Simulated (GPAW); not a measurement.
# MnAu: a ladder in the plane-wave cutoff

Aim: see how far moments and order energies of MnAu move with the plane-wave cutoff, and what each rung costs.

Method: PBE; plane waves with GPAW's PAW setups, scalar-relativistic, in GPAW 26.7.0.

## 1. Starting point

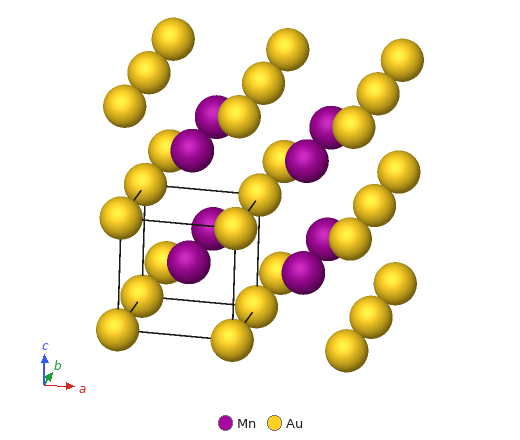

Start, viewed slightly off an axis; manganese purple, gold yellow. 2×2×2 cells are drawn. Some periodic images of atoms are drawn too.

Structure file:

```cif
data_structure
_symmetry_space_group_name_H-M 'P 1'
_symmetry_Int_Tables_number 1
_cell_length_a 3.2078
_cell_length_b 3.2078
_cell_length_c 3.2078
_cell_angle_alpha 90.000
_cell_angle_beta 90.000
_cell_angle_gamma 90.000
_cell_volume 33.01
loop_
_atom_site_label
_atom_site_type_symbol
_atom_site_fract_x
_atom_site_fract_y
_atom_site_fract_z
_atom_site_occupancy
Mn1 Mn 0.50000 0.50000 0.50000 1
Au2 Au 0.00000 0.00000 0.00000 1
```

The cell comes from a database of computed structures and need not be the stable phase.

## 2. Rung 1 (250 eV), start ferro +

The ladder starts at a low cutoff and climbs, to see from where on the results stand still.

Contents of order1.py:

```python
import json
import numpy as np
from ase import Atoms
from ase.parallel import paropen, parprint
from gpaw import GPAW

atoms = Atoms(['Mn', 'Au'],
    cell=[[3.20775807, 0.0, 0.0],
         [0.0, 3.20775807, 0.0],
         [0.0, 0.0, 3.20775807]],
    scaled_positions=[[0.5, 0.5, 0.5],
         [0.0, 0.0, 0.0]],
    pbc=True,
    magmoms=[3.5, 0.0])
atoms.calc = GPAW(mode={'name': 'pw', 'ecut': 250},
    xc='PBE',
    kpts={'size': (8, 8, 8), 'gamma': True},
    occupations={'name': 'fermi-dirac', 'width': 0.1},
    convergence={'density': 1e-05, 'energy': 1e-05},
    maxiter=200,
    symmetry={'tolerance': 1e-4},
    txt='order1.txt')
e = atoms.get_potential_energy(force_consistent=True)
res = {'free_energy': e, 'energy_sigma0': atoms.get_potential_energy(), 'fermi_energy': atoms.calc.get_fermi_level()}
res['moments'] = atoms.get_magnetic_moments().tolist()
res['total'] = atoms.get_magnetic_moment()
parprint('site moments (muB):', np.round(res['moments'], 3))
parprint(f"total moment: {res['total']:.3f} muB")
parprint(f'free energy: {e:.6f} eV')
atoms.calc.write('order1.gpw')
with paropen('results.json', 'w') as f:
    json.dump(res, f)
```

On the command line:

```
$ OMP_NUM_THREADS=1 mpirun -n 2 gpaw python order1.py > order1.log
```

Log:

```text
site moments (muB): [3.756 0.065]
total moment: 4.031 muB
free energy: -12.421183 eV

--- order1.txt ---
Input parameters:
  mode=PW(ecut=250),
  convergence={'density': 1e-05, 'energy': 1e-05},
  kpts=MonkhorstPack(size=(8, 8, 8), gamma=True),
  maxiter=200,
  occupations=Occupations(name='fermi-dirac', width=0.1),
  symmetry=Symmetry(tolerance=0.0001),
  xc=XC(name='PBE')

Diagonalizing LCAO Hamiltonian
Converting LCAO to pw mode
   .-------.
  /|       |
 * |       |
 | |  Mn   |
 | .-------.
 |/       /
 Au------*

Atoms  # Å, Bohr magnetons
|   | symbol |        x |        y |        z |    initial magnetic moments |
|---|--------|----------|----------|----------|-----------------------------|
| 0 |     Mn | 1.603879 | 1.603879 | 1.603879 | ( 0.0000,  0.0000,  3.5000) |
| 1 |     Au | 0.000000 | 0.000000 | 0.000000 | ( 0.0000,  0.0000,  0.0000) |

Unit cell  # Å
| periodic |        x |        y |        z |  lengths |    angles |
|----------|----------|----------|----------|----------|-----------|
|      yes | 3.207758 | 0.000000 | 0.000000 | 3.207758 | 90.000000 |
|      yes | 0.000000 | 3.207758 | 0.000000 | 3.207758 | 90.000000 |
|      yes | 0.000000 | 0.000000 | 3.207758 | 3.207758 | 90.000000 |

Number of symmetries: 48

BZ-sampling:
  Number of BZ points: 512
  Number of IBZ points: 35

  Monkhorst-Pack size: [8, 8, 8]
  Monkhorst-Pack shift: [0.0625, 0.0625, 0.0625]

Plane wave coefficients: 305
Cutoff: 250.0 eV

Spin-components: 2 (collinear spins)
Bands:           22
Projectors:      12
Spin-degeneracy: 1
Datatype:        complex128

Parallelization:
  kpt:    2
  domain: 1
  band:   1

Density:
  Valence electrons: 26.0
  Components: 2
  Grid points: [12 12 12]
  Charge: 0.0  # |e|

Potential:
  Grid points: [12 12 12]

[... setups left out ...]
Reference energy: -548112.359182  # eV

eigensolver:
  PPCG
  Converge bands: occupied
  niter=2

density mixing:
  MSR1-Mixer
  Pratt-step length: 0.05
  Maximum mixing coefficient: 0.75
  Old densities: 10
  SVD Regularization: 0.005
  Good broyden scale: 1.0
  Trust region scale: 1.0
  Backstep threshold: 4.0
  History deletion threshold: 6.0
  Fourier metric: weight=20.0, sigma=0.015

occupation numbers:
  Fermi-Dirac:
    width: 0.1000  # eV

poisson solver:
  ecut: 2000.0  # eV

xc functional:
  name: PBE with 2 nearest neighbor stencil

convergence criteria:
- Maximum integral of absolute [dens]ity change: 1e-05 electrons / valence electron
- Maximum [total energy] change in last 3 cyles: 1e-05 eV / valence electron
- Maximum integral of absolute [eigenst]ate change: 4e-08 eV^2 / valence electron
maximum number of iterations: 200

SCF iterations
|iter     |      energy | eigst |  dens |  magmom |
|---------|-------------|-------|-------|---------|
|iter:   1|       0s |  -14.195024 | -0.22 |       |  +3.5034|
|iter:   2|       1s |  -13.051667 | -2.22 | -0.87 |  +3.5074|
|iter:   3|       1s |  -12.459400 | -2.28 | -1.04 |  +3.5699|
|iter:   4|       2s |  -12.359451 | -2.37 | -1.26 |  +3.6931|
|iter:   5|       2s |  -12.378642 | -3.55 | -1.56 |  +3.7825|
|iter:   6|       3s |  -12.397756 | -3.14 | -1.71 |  +3.9334|
|iter:   7|       3s |  -12.401666 | -3.93 | -2.20 |  +4.0133|
|iter:   8|       4s |  -12.401629 | -5.30 | -2.66 |  +4.0167|
|iter:   9|       4s |  -12.401481c| -5.46 | -2.81 |  +4.0301|
|iter:  10|       5s |  -12.401447c| -6.71 | -3.51 |  +4.0312|
|iter:  11|       5s |  -12.401433c| -7.50c| -4.05 |  +4.0311|
|iter:  12|       5s |  -12.401434c| -7.76c| -4.72 |  +4.0310|
|iter:  13|       5s |  -12.401434c| -8.66c| -5.29c|  +4.0310|

Converged in 13 steps
Energy contributions relative to reference atoms: (reference = -548112.359182)

Energy contributions:
  Kinetic:          -1.784891
  Coulomb:           1.147247
  Zero:              0.758457
  External:          0.000000
  Xc:              -12.502498
  Entropy:          -0.039498
  Spinorbit:         0.000000
  ----------------------------
  Free energy:     -12.421183
  Extrapolated:    -12.401434

dipole moment: (-11.153892, -11.153892, -11.153892)  # |e|*Ang

Total magnetic moment: (0.000000, 0.000000, 4.030958)

Local magnetic moments
|        x |        y |        z |
|----------|----------|----------|
| 0.000000 | 0.000000 | 3.756309 |  # Mn   0
| 0.000000 | 0.000000 | 0.064793 |  # Au   1

Fermi level: 8.878
Eigenvalues  # (at kpt = [0.000, 0.000, 0.000])
| band index |      eig [eV] | occ [0-1] |      eig [eV] | occ [0-1] |
|------------|---------------|-----------|---------------|-----------|
|          0 |       -72.461 |     1.000 |       -68.252 |     1.000 |
|        ... |               |           |               |           |
|          5 |         2.580 |     1.000 |         2.894 |     1.000 |
|          6 |         2.580 |     1.000 |         2.894 |     1.000 |
|          7 |         4.515 |     1.000 |         4.880 |     1.000 |
|          8 |         4.515 |     1.000 |         4.880 |     1.000 |
|          9 |         4.515 |     1.000 |         4.880 |     1.000 |
|         10 |         6.493 |     1.000 |         9.739 |     0.000 |
|         11 |         6.493 |     1.000 |         9.739 |     0.000 |
|         12 |         7.426 |     1.000 |        10.745 |     0.000 |
|         13 |         7.426 |     1.000 |        10.745 |     0.000 |
|         14 |         7.426 |     1.000 |        10.745 |     0.000 |
|         15 |        15.098 |     0.000 |        15.540 |     0.000 |
|         16 |        15.098 |     0.000 |        15.540 |     0.000 |
|         17 |        15.098 |     0.000 |        15.540 |     0.000 |
|         18 |        20.381 |     0.000 |        21.595 |     0.000 |
|         19 |        22.200 |     0.000 |        23.330 |     0.000 |
|        ... |               |           |               |           |
|         21 |        32.905 |     0.000 |        33.546 |     0.000 |

No gap
No difference between direct/indirect transitions
```

Wall time 9 s (2 MPI ranks of Arm Neoverse V2, shared host); peak memory 0.32 GiB.

Spin moment in the augmentation sphere by atom:

```tsv
atom	spin moment in the augmentation sphere (μB)
Mn1	3.76
Au2	0.06
```

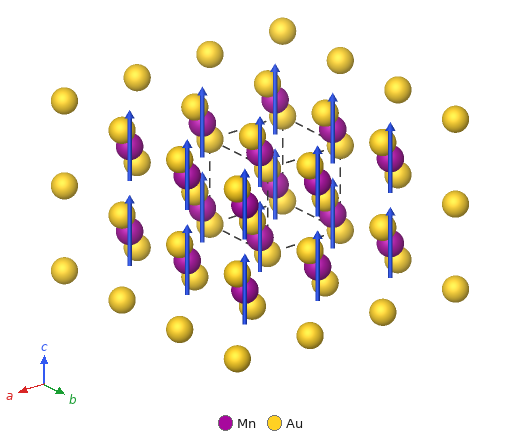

Spin moment in the augmentation sphere as arrows, the longest 3.76 μB. Up and down stand for the sign. Arrows give size and sign along the axis of quantisation, drawn up and down the page. 3×3×2 cells are drawn. Some periodic images of atoms are drawn too.

This step gave:

| Quantity | Value |
| --- | --- |
| magnetization | 4.031 μB |
| final state | ferromagnetic |

After 13 cycles the largest moment stands at 3.76 μB.

## 3. Rung 1 (250 eV), start antiferro q=(1/2,1/2,1/2) +-

The second start gives the energy difference between the two end states, the quantity that is followed up the ladder. Its q is in fractions of the reciprocal vectors of the first run's cell.

Contents of order2.py:

```python
import json
import numpy as np
from ase import Atoms
from ase.parallel import paropen, parprint
from gpaw import GPAW

atoms = Atoms(['Mn', 'Mn', 'Au', 'Au'],
    cell=[[6.41551614, 0.0, 0.0],
         [3.20775807, 3.20775807, 0.0],
         [3.20775807, 0.0, 3.20775807]],
    scaled_positions=[[0.75, 0.5, 0.5],
         [0.25, 0.5, 0.5],
         [0.0, 0.0, 0.0],
         [0.5, 0.0, 0.0]],
    pbc=True,
    magmoms=[3.5, -3.5, 0.0, 0.0])
atoms.calc = GPAW(mode={'name': 'pw', 'ecut': 250},
    xc='PBE',
    kpts={'size': (4, 8, 8), 'gamma': True},
    occupations={'name': 'fermi-dirac', 'width': 0.1},
    convergence={'density': 1e-05, 'energy': 1e-05},
    maxiter=200,
    symmetry={'tolerance': 1e-4},
    txt='order2.txt')
e = atoms.get_potential_energy(force_consistent=True)
res = {'free_energy': e, 'energy_sigma0': atoms.get_potential_energy(), 'fermi_energy': atoms.calc.get_fermi_level()}
res['moments'] = atoms.get_magnetic_moments().tolist()
res['total'] = atoms.get_magnetic_moment()
parprint('site moments (muB):', np.round(res['moments'], 3))
parprint(f"total moment: {res['total']:.3f} muB")
parprint(f'free energy: {e:.6f} eV')
atoms.calc.write('order2.gpw')
with paropen('results.json', 'w') as f:
    json.dump(res, f)
```

On the command line:

```
$ OMP_NUM_THREADS=1 mpirun -n 2 gpaw python order2.py > order2.log
```

Log:

```text
UserWarning: Initial realspace grid (24,18,18) inconsistent with symmetries.
UserWarning: Initial realspace grid (24,18,18) inconsistent with symmetries.
UserWarning: Using symmetrized grid: (24,24,24).

UserWarning: Using symmetrized grid: (24,24,24).

site moments (muB): [ 3.78 -3.78 -0.   -0.  ]
total moment: -0.000 muB
free energy: -25.026297 eV

--- order2.txt ---
Input parameters:
  mode=PW(ecut=250),
  convergence={'density': 1e-05, 'energy': 1e-05},
  kpts=MonkhorstPack(size=(4, 8, 8), gamma=True),
  maxiter=200,
  occupations=Occupations(name='fermi-dirac', width=0.1),
  symmetry=Symmetry(tolerance=0.0001),
  xc=XC(name='PBE')

Diagonalizing LCAO Hamiltonian
Converting LCAO to pw mode

                    Mn      Mn

       Au      Au

Atoms  # Å, Bohr magnetons
|   | symbol |        x |        y |        z |    initial magnetic moments |
|---|--------|----------|----------|----------|-----------------------------|
| 0 |     Mn | 8.019395 | 1.603879 | 1.603879 | ( 0.0000,  0.0000,  3.5000) |
| 1 |     Mn | 4.811637 | 1.603879 | 1.603879 | ( 0.0000,  0.0000, -3.5000) |
| 2 |     Au | 0.000000 | 0.000000 | 0.000000 | ( 0.0000,  0.0000,  0.0000) |
| 3 |     Au | 3.207758 | 0.000000 | 0.000000 | ( 0.0000,  0.0000,  0.0000) |

Number of symmetries: 8

BZ-sampling:
  Number of BZ points: 256
  Number of IBZ points: 39

  Monkhorst-Pack size: [4, 8, 8]
  Monkhorst-Pack shift: [0.125, 0.0625, 0.0625]

Plane wave coefficients: 609
Cutoff: 250.0 eV

Spin-components: 2 (collinear spins)
Bands:           36
Projectors:      24
Spin-degeneracy: 1
Datatype:        complex128

Parallelization:
  kpt:    2
[...]
|iter:  12|      33s |  -24.980338c| -8.22c| -5.06c|  -0.0000|

Converged in 12 steps
Energy contributions relative to reference atoms: (reference = -1096224.718364)

Energy contributions:
  Kinetic:          -7.133726
  Coulomb:           5.170493
  Zero:              1.532792
  External:          0.000000
  Xc:              -24.503937
  Entropy:          -0.091919
  Spinorbit:         0.000000
  ----------------------------
  Free energy:     -25.026297
  Extrapolated:    -24.980338

dipole moment: (-67.000338, -22.333440, -22.333440)  # |e|*Ang

Total magnetic moment: (0.000000, 0.000000, -0.000000)

Local magnetic moments
|        x |        y |         z |
|----------|----------|-----------|
| 0.000000 | 0.000000 |  3.780085 |  # Mn   0
| 0.000000 | 0.000000 | -3.780085 |  # Mn   1
| 0.000000 | 0.000000 | -0.000000 |  # Au   2
| 0.000000 | 0.000000 | -0.000000 |  # Au   3

Fermi level: 8.805
Eigenvalues  # (at kpt = [0.000, 0.000, 0.000])
| band index |      eig [eV] | occ [0-1] |      eig [eV] | occ [0-1] |
|------------|---------------|-----------|---------------|-----------|
|          0 |       -72.559 |     1.000 |       -72.559 |     1.000 |
|        ... |               |           |               |           |
|         16 |         4.598 |     1.000 |         4.598 |     1.000 |
|         17 |         5.839 |     1.000 |         5.839 |     1.000 |
|         18 |         5.839 |     1.000 |         5.839 |     1.000 |
|         19 |         5.920 |     1.000 |         5.920 |     1.000 |
[...]
|         29 |        12.030 |     0.000 |        12.030 |     0.000 |
|         30 |        15.200 |     0.000 |        15.200 |     0.000 |
|         31 |        15.200 |     0.000 |        15.200 |     0.000 |
|        ... |               |           |               |           |
|         35 |        15.230 |     0.000 |        15.230 |     0.000 |

No gap
No difference between direct/indirect transitions
```

Run time: 41 s. Hardware: 2 MPI ranks; peak memory 0.43 GiB; 83 s of CPU time.

Spin moment in the augmentation sphere by atom:

```tsv
atom	spin moment in the augmentation sphere (μB)
Mn1	3.78
Mn2	-3.78
Au3	0.00
Au4	0.00
```

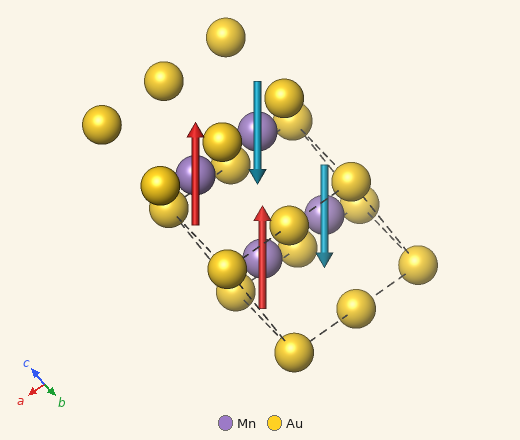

Spin moment in the augmentation sphere as arrows, the longest 3.78 μB. Up and down stand for the sign. Arrows give size and sign along the axis of quantisation, drawn up and down the page. The two directions have two colours. 1×1×2 cells are drawn. Some periodic images of atoms are drawn too.

Numbers from this step:

```yaml
magnetization: 0 μB
final_state: antiferromagnetic
```

This start lies -92.0 meV a seeded atom from the first; its largest moment is 3.78 μB.

## 4. Rung 2 (325 eV), start ferro +

order1.py is the script of step 2 with these lines changed:

```diff
@@ -14,3 +14,3 @@
     magmoms=[3.5, 0.0])
-atoms.calc = GPAW(mode={'name': 'pw', 'ecut': 250},
+atoms.calc = GPAW(mode={'name': 'pw', 'ecut': 325},
     xc='PBE',
```

On the command line:

```
$ OMP_NUM_THREADS=1 mpirun -n 2 gpaw python order1.py > order1.log
```

Log:

```text
site moments (muB): [3.76  0.064]
total moment: 4.034 muB
free energy: -12.748866 eV

--- order1.txt ---
Input parameters:
  mode=PW(ecut=325),
  convergence={'density': 1e-05, 'energy': 1e-05},
  kpts=MonkhorstPack(size=(8, 8, 8), gamma=True),
  maxiter=200,
  occupations=Occupations(name='fermi-dirac', width=0.1),
  symmetry=Symmetry(tolerance=0.0001),
  xc=XC(name='PBE')

Diagonalizing LCAO Hamiltonian
[...]
|          8 |         4.495 |     1.000 |         4.856 |     1.000 |
[...]
|         17 |        15.098 |     0.000 |        15.541 |     0.000 |
|         18 |        20.399 |     0.000 |        21.618 |     0.000 |
|         19 |        22.169 |     0.000 |        23.298 |     0.000 |
|        ... |               |           |               |           |
|         21 |        32.916 |     0.000 |        33.529 |     0.000 |

No gap
No difference between direct/indirect transitions

[key lines of the parts left out:]
Free energy:     -12.748866
Converged in 13 steps
dipole moment: (-11.141428, -11.141428, -11.141428)  # |e|*Ang
Fermi level: 8.864
```

It took 9.7 s on 2 MPI ranks; peak memory 0.33 GiB.

Numbers from this step:

- magnetization: 4.034 μB
- final state: ferromagnetic
- largest moment: 3.760 μB

The largest moment is that of rung 1, at 1.1 times its CPU time.

## 5. Rung 2 (325 eV), start antiferro q=(1/2,1/2,1/2) +-

order2.py is the script of step 3 with these lines changed:

```diff
@@ -16,3 +16,3 @@
     magmoms=[3.5, -3.5, 0.0, 0.0])
-atoms.calc = GPAW(mode={'name': 'pw', 'ecut': 250},
+atoms.calc = GPAW(mode={'name': 'pw', 'ecut': 325},
     xc='PBE',
```

On the command line:

```
$ OMP_NUM_THREADS=1 mpirun -n 2 gpaw python order2.py > order2.log
```

Log:

```text
UserWarning: Initial realspace grid (27,20,20) inconsistent with symmetries.
UserWarning: Initial realspace grid (27,20,20) inconsistent with symmetries.
UserWarning: Using symmetrized grid: (27,27,27).

UserWarning: Using symmetrized grid: (27,27,27).

site moments (muB): [ 3.784 -3.784  0.     0.   ]
total moment: 0.000 muB
free energy: -25.679225 eV

--- order2.txt ---
Input parameters:
  mode=PW(ecut=325),
[...]
|         19 |         5.902 |     1.000 |         5.902 |     1.000 |
[...]
|         29 |        12.064 |     0.000 |        12.064 |     0.000 |
|         30 |        15.195 |     0.000 |        15.195 |     0.000 |
|         31 |        15.195 |     0.000 |        15.195 |     0.000 |
|        ... |               |           |               |           |
|         35 |        15.219 |     0.000 |        15.219 |     0.000 |

No gap
No difference between direct/indirect transitions

[key lines of the parts left out:]
Free energy:     -25.679225
Converged in 13 steps
dipole moment: (-66.923786, -22.307923, -22.307923)  # |e|*Ang
Fermi level: 8.792
```

Wall time 72 s (2 MPI ranks); peak memory 0.49 GiB; 2.4 min of CPU time.

Read from the output:

```yaml
magnetization: 0 μB
final_state: antiferromagnetic
largest_moment: 3.784 μB
```

This start lies -90.7 meV a seeded atom from the first, a change of +1.2 meV since rung 1; its largest moment is 3.78 μB.

## 6. Rung 3 (400 eV), start ferro +

order1.py is the script of step 4 with these lines changed:

```diff
@@ -14,3 +14,3 @@
     magmoms=[3.5, 0.0])
-atoms.calc = GPAW(mode={'name': 'pw', 'ecut': 325},
+atoms.calc = GPAW(mode={'name': 'pw', 'ecut': 400},
     xc='PBE',
```

On the command line:

```
$ OMP_NUM_THREADS=1 mpirun -n 2 gpaw python order1.py > order1.log
```

Log:

```text
site moments (muB): [3.765 0.064]
total moment: 4.037 muB
free energy: -12.800691 eV

--- order1.txt ---
Input parameters:
  mode=PW(ecut=400),
  convergence={'density': 1e-05, 'energy': 1e-05},
  kpts=MonkhorstPack(size=(8, 8, 8), gamma=True),
  maxiter=200,
  occupations=Occupations(name='fermi-dirac', width=0.1),
  symmetry=Symmetry(tolerance=0.0001),
  xc=XC(name='PBE')

Diagonalizing LCAO Hamiltonian
[...]
|          8 |         4.492 |     1.000 |         4.854 |     1.000 |
[...]
|         17 |        15.097 |     0.000 |        15.541 |     0.000 |
|         18 |        20.403 |     0.000 |        21.623 |     0.000 |
|         19 |        22.161 |     0.000 |        23.290 |     0.000 |
|        ... |               |           |               |           |
|         21 |        27.243 |     0.000 |        33.525 |     0.000 |

No gap
No difference between direct/indirect transitions

[key lines of the parts left out:]
Free energy:     -12.800691
Converged in 13 steps
dipole moment: (-11.140575, -11.140575, -11.140575)  # |e|*Ang
Fermi level: 8.861
```

Run time: 11 s. Hardware: 2 MPI ranks; peak memory 0.34 GiB; 22 s of CPU time.

Numbers from this step:

| Quantity | Value |
| --- | --- |
| magnetization | 4.037 μB |
| final state | ferromagnetic |
| largest moment | 3.765 μB |

The largest moment moves by +0.01 μB from rung 2, at 1.1 times its CPU time.

## 7. Rung 3 (400 eV), start antiferro q=(1/2,1/2,1/2) +-

order2.py is the script of step 5 with these lines changed:

```diff
@@ -16,3 +16,3 @@
     magmoms=[3.5, -3.5, 0.0, 0.0])
-atoms.calc = GPAW(mode={'name': 'pw', 'ecut': 325},
+atoms.calc = GPAW(mode={'name': 'pw', 'ecut': 400},
     xc='PBE',
```

On the command line:

```
$ OMP_NUM_THREADS=1 mpirun -n 2 gpaw python order2.py > order2.log
```

Log:

```text
UserWarning: Initial realspace grid (30,21,21) inconsistent with symmetries.
UserWarning: Initial realspace grid (30,21,21) inconsistent with symmetries.
UserWarning: Using symmetrized grid: (30,30,30).

UserWarning: Using symmetrized grid: (30,30,30).

site moments (muB): [ 3.789 -3.789  0.     0.   ]
total moment: 0.000 muB
free energy: -25.782095 eV

--- order2.txt ---
Input parameters:
  mode=PW(ecut=400),
[...]
|         19 |         5.899 |     1.000 |         5.899 |     1.000 |
[...]
|         29 |        12.064 |     0.000 |        12.064 |     0.000 |
|         30 |        15.194 |     0.000 |        15.194 |     0.000 |
|         31 |        15.194 |     0.000 |        15.194 |     0.000 |
|        ... |               |           |               |           |
|         35 |        15.219 |     0.000 |        15.219 |     0.000 |

No gap
No difference between direct/indirect transitions

[key lines of the parts left out:]
Free energy:     -25.782095
Converged in 13 steps
dipole moment: (-66.918625, -22.306203, -22.306203)  # |e|*Ang
Fermi level: 8.790
```

It took 82 s on 2 MPI ranks; peak memory 0.55 GiB; 2.7 min of CPU time.

Read from the output:

| Item | Value |
| --- | --- |
| magnetization | 0 μB |
| final state | antiferromagnetic |
| largest moment | 3.789 μB |

This start lies -90.4 meV a seeded atom from the first, a change of +0.4 meV since rung 2; its largest moment is 3.79 μB.

[end of part 1 of 2]

[Logs and program files are shortened in this print: banners, set-up blocks, solver, clock and traceback lines can be left out without a mark of their own.]

[Logs are printed without paths, hosts, clocks, repeated set-up lines and the standing remarks that a program may print on its own settings, such as how far it seeks lower states.]

[Hosts, paths, dates, database ids (printed as entryN), source tags and the programs' standing remarks are cut or masked in the printed files.]

[Where a cell is said to come from a database of computed structures, the database is the Materials Project.]
